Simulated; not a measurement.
## Single-point calculation of ZrS

- system: ZrS (C2/m, 2 atoms in the cell)
- method: DFT PBE, scalar-relativistic, plane waves, PAW, no spin polarisation

The structure derives from an entry of the Crystallography Open Database. It belongs to a series of runs on one base structure; here: band edges of the strained film's bulk.

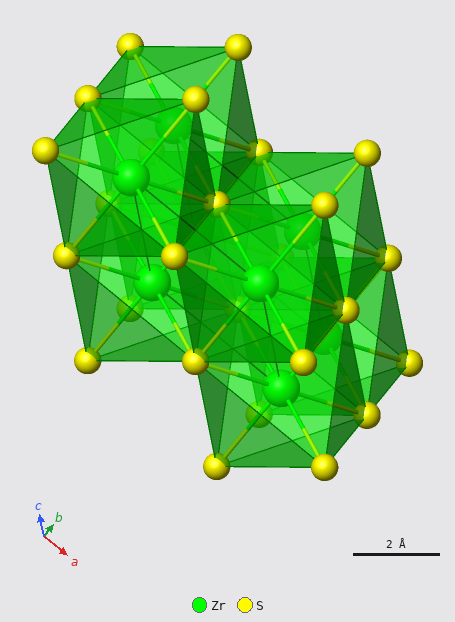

*The structure (polyhedral view of the cell of the calculation, seen slightly off an axis; polyhedra are completed across the faces of the cell). An atom can appear more than once, as a periodic image.*

**The input**
```yaml
crystal:
  lattice:
    - [3.8926696037, -5.2868e-06, 0.0064155959]
    - [-5.2868e-06, 3.8926696037, 0.0064155959]
    - [-1.9422819586, -1.9422819586, 2.5707741472]
  atoms:
    - { symbol: Zr, position: [0.0, 0.0, 0.0] }
    - { symbol: S, position: [0.5, 0.5, 0.0] }
basis:
  ecutwfc: 420
kpoints:
  mp_grid: { grid: [9, 9, 14] }
hamiltonian:
  xc: pbe
scf:
  occupations: { method: gaussian, width: 0.1 }
output:
  forces: true
  stress: true
  eigenvalues: true
  write_density: true
  write_potential: true
  elf: true
  volumetric_format: npy
```

Launch command:
```bash
dft run input.yaml --threads 4 --pin off --max-ram 10240MiB --backend cpu --events-out ev --progress --plain --runs-dir out
```

**What the program printed**
```
Engine: dft, x86_64-unknown-linux-gnu
Pseudopotentials: kind: paw
Pseudopotential: Zr, paw, valence charge 12, recommended cutoff 420 eV (normal), Zr.paw
Pseudopotential: S, paw, valence charge 6, recommended cutoff 420 eV (normal), S.paw
Functional definition: PBE
  parameter kappa = 0.804
  parameter beta = 0.06672455060314922
  exchange = pbe_x(kappa = kappa, mu = beta*pi^2/3)
  correlation = pbe_c(beta = beta)
Crystal: 2 atoms, lattice volume = 39.052 Å³
Basis set: ecut = 420 eV, 781 PW (Γ), exchange–correlation on 54×54×54 points (8 copies of the dense FFT grid, shifted against one another)
Bands: 13, of which v1, the nominal top of the filled ones, is band 9 counted from 1 (8 counted from 0)
Symmetry: 4 space group operations
Space group: C2/m (ITA 12), of the structure as read, at distance tolerance 3.4e-5 Å
k-points: 320 of 1134
Non-local potential: Zr, projectors of the file, l = 0: 3, l = 1: 2, l = 2: 2, l = 3: 2
Non-local potential: S, projectors of the file, l = 0: 2, l = 1: 2, l = 2: 2
PAW form: soft (Blöchl's): semilocal exchange-correlation on the pseudo side does not see the compensation charge
PAW one-centre angular grid: Zr, 590 points (default); XC on 64 Gauss nodes
PAW one-centre angular grid: S, 110 points (default); XC on 64 Gauss nodes
Initial density: superposition of atomic densities (neutral atoms: chi_scale 0, normalization atom), corrected by the library's trained network
Initial wavefunctions: pseudopotential atomic-orbital guess
Functional: x = pbe(κ = 0.804, μ = 0.2195149727645171), c = pbe(β = 0.06672455060314922)
SCF iter   1: F=—  HF=-5088.517170 eV  |F-HF|=—  |Δ(HF+E_count)|=         —  Δρ=1.96e-3  dr2=9.67e-4  ethr=1.77e-3  ⟨swp⟩=5.4  Hψ=51347  notcnv=0
automatic band count: the SCF goes on with 17 bands, as 13 were too few: the levels above may hold too much charge
preconditioner: auto → Kerker (q_TF=auto, 2.398 Å⁻¹)  [metal: Δε(μ)=0.007 eV  Ē_g=10.895 eV  σ=0.100 eV  W_gap=0.04  n_scr=12 (ndim 8)  ℏωp=18.8 eV  f_vac=0.000  D(μ)=1.50/eV (n_scr^D=14)]
SCF iter   2: F=—  HF=-5088.515384 eV  |F-HF|=—  |Δ(HF+E_count)|=   1.79e-3  Δρ=1.12e-3  dr2=3.38e-4  ethr=5.37e-6  ⟨swp⟩=2.2  Hψ=9876  notcnv=0
SCF iter   3: F=—  HF=-5088.515462 eV  |F-HF|=—  |Δ(HF+E_count)|=   7.87e-5  Δρ=5.04e-4  dr2=7.46e-5  ethr=1.88e-6  ⟨swp⟩=1.9  Hψ=5339  notcnv=0
SCF iter   4: F=—  HF=-5088.515482 eV  |F-HF|=—  |Δ(HF+E_count)|=   2.00e-5  Δρ=2.06e-4  dr2=1.49e-5  ethr=4.15e-7  ⟨swp⟩=1.1  Hψ=4634  notcnv=0
SCF iter   5: F=—  HF=-5088.515485 eV  |F-HF|=—  |Δ(HF+E_count)|=   2.95e-6  Δρ=4.66e-5  dr2=1.01e-6  ethr=8.28e-8  ⟨swp⟩=2.7  Hψ=7038  notcnv=0
SCF iter   6: F=-5088.515485 eV  HF=-5088.515485 eV  |F-HF|=1.59e-8  |Δ(HF+E_count)|=   1.96e-8  Δρ=8.02e-6  dr2=3.43e-8  ethr=5.56e-10  ⟨swp⟩=8.8  Hψ=33328  notcnv=0
SCF 1 converged in 6 iterations: F = -5088.515485 eV  dr2 = 3.43e-8
  greatest PAW one-centre occupation: 0.996 electrons in one spin orbital (limit 2), on the Zr atom at site 0 (counted from 0), in its partial waves of l = 0
```

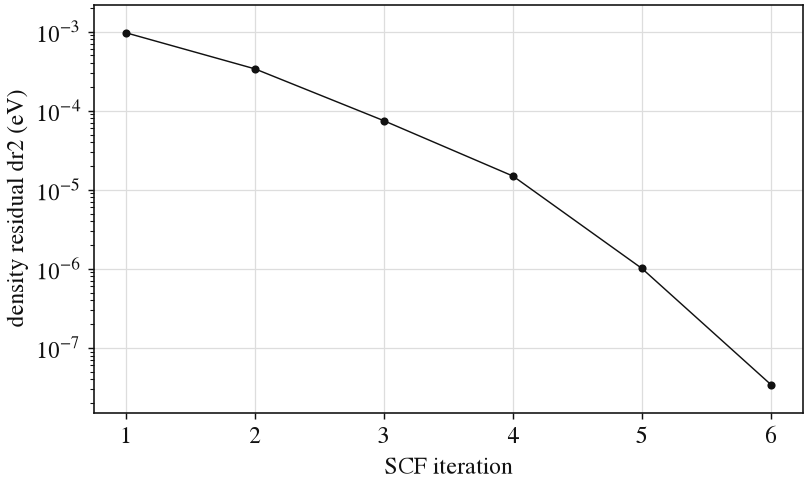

*Convergence of the self-consistent field: density residual dr2 against the SCF iteration.*

The residual falls at every step.

```
SCF converged after 6 iterations
Free energy (F): -5088.515485 eV
Harris-Foulkes:  -5088.515485 eV  (|F-HF|=1.59e-8)
Internal energy: -5088.507988 eV  (E = F + TS)
E sigma→0 (E₀):  -5088.511737 eV
Entropy (-TS):   -0.007497 eV (-3.749 meV/atom)
Fermi energy:    13.353592 eV
--- Per-component energies (eV) ---
  E_band       = -93.523620
  E_kinetic    = 440.715162
  E_local      = -746.265815  (includes V_loc(G=0)·N_el)
  E_nonlocal   = 107.853666
  E_hartree    = 234.372938
  E_xc         = -259.421749
  E_vxc        = -279.401699  (∫ρ·V_xc dr)
  E_paw        = -3554.299993  (= ΣΔE_a)
  E_vpaw       = -85.174041  (= ΣTr[D̂ρ^β])
  E_aug_tail   = 0.000027  (compensation charges beyond the density's cutoff)
  E_ewald      = -1311.462224
  E_smearing   = -0.007497  (= −TS)
  E_closure    = -0.000000  (closes the sum)
  Σ components = -5088.515485   (vs F -5088.515485, Δ=0.00e0)
--- Forces (eV/Å), atoms counted from 1 ---
  atom   1  Zr     0.00000000     0.00000000     0.00000000
  atom   2  S      0.00000000     0.00000000    -0.00000000
  max |Σ_I F_I| component: 8.87e-31 eV/Å
--- Stress (GPa, compression-positive) ---
      -12.669446      -0.201343       0.011983
       -0.201343     -12.669446       0.011983
        0.011983       0.011983      -0.002212
  P = ⅓ Tr σ = -8.4470 GPa (-84.470 kbar)
--- Band table (eV; the first three rows and the last of 320) ---
  k-point 0: bands = ["-36.7662", "-14.7508", "-14.7204", "-14.7201", "-2.1270", "9.8469", "9.8481", "9.9543", "12.0119", "12.0122", "12.6224", "12.6810", "12.6893", "14.9453", "20.6064", "24.3426", "25.1629"]
  k-point 1: bands = ["-36.7649", "-14.7649", "-14.7251", "-14.7248", "-2.0346", "9.2410", "9.6380", "9.6389", "12.4028", "12.4079", "12.4618", "12.7465", "13.0241", "15.6728", "20.8615", "24.4108", "24.4113"]
  k-point 2: bands = ["-36.7611", "-14.8021", "-14.7384", "-14.7381", "-1.7938", "8.0707", "9.2736", "9.2741", "12.0402", "12.9106", "13.2953", "13.2958", "13.4943", "17.4286", "21.4792", "23.1109", "23.1115"]
  k-point 319: bands = ["-36.7447", "-14.9109", "-14.8407", "-14.7764", "-1.3639", "7.2058", "8.8837", "8.8851", "10.5963", "13.9526", "15.1947", "15.5877", "15.8643", "16.3665", "21.0179", "23.5688", "24.6384"]
```

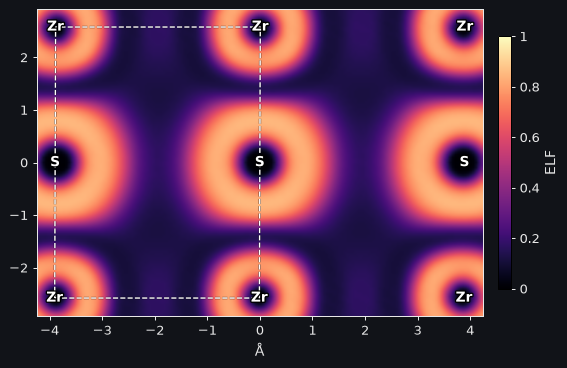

*Electron localisation function on the (100) plane of the conventional cell.*

Zr–S (2.58 Å): the ELF is about 0.25 at the midpoint; a polar contact without a shared pair, in a metal. The strong features right at Zr lie inside the PAW spheres (semicore, d or f shells) and say nothing about bonding. Core electrons are frozen (PAW), so the fields are smoothed inside the atomic spheres.

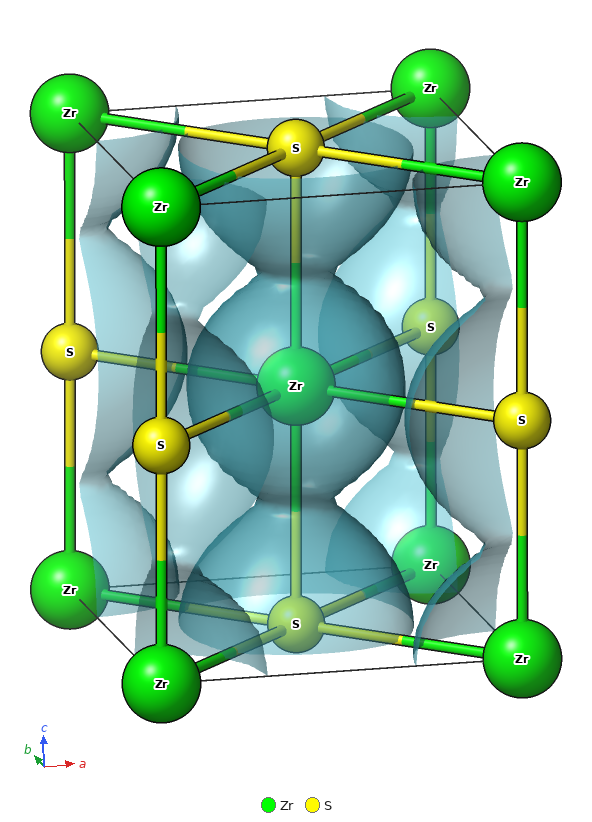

*Isosurface of the valence charge density (pseudo) at 0.3 e/Å³ (cyan), seen slightly off an axis. Sticks mark near contacts. The outline is the cell set on symmetry axes.*

At this value the density is joined into chains; it holds about 80 % of the electrons treated as valence (semicore included). It is pinched off along the Zr–S (2.75 Å) contacts. On the grid the lowest density along these lines, outside the cores, is 0.37 e/Å³ (Zr–S, 2.58 Å) and 0.26 e/Å³ (Zr–S, 2.75 Å).

**Key numbers**

```tsv
quantity	value
outcome	converged
space group (tolerance 0.01 Å)	C2/m (12)
electrons treated	18
free energy	−5088.5155 eV
Fermi energy	13.354 eV
gap on the k-point mesh	none (metallic)
pressure	−8.45 GPa
largest force (length of the vector)	under 0.001 eV/Å
hardware	4 threads of Intel Xeon (Granite Rapids), 192 GiB of memory available, shared host
wall time	2.1 s (CPU time 7.5 s)
peak memory	0.52 GiB
```
